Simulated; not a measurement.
# The band structure of InAs

InAs, cubic, space group F4̄3m (No. 216), with a = 6.036 Å. These bands were computed with r²SCAN (a plane-wave cutoff of 500 eV and 6 × 6 × 6 k-points). Dots are the computed points. Zero is the top of the valence band.

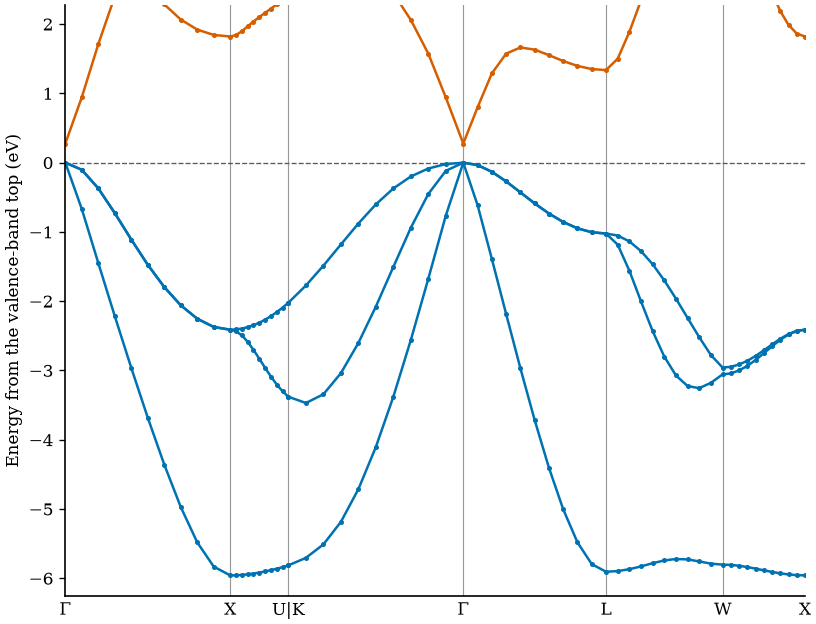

**Where on the path is the highest filled state?** At Γ.

**Where does the lowest empty state lie?** At Γ.

**Is the gap on this path direct, and how large is it?** Direct, 0.28 eV.

No spin–orbit coupling is included, which for In changes the bands noticeably.

Measured cost: 7.8 s on 1 × NVIDIA H100 80GB HBM3 (shared by up to 6 runs) with 3 threads of AMD EPYC 7R13 (Zen 3), shared host (SCF and bands, r2SCAN, InAs, 2 atoms, k-mesh 6×6×6, cutoff 500 eV).
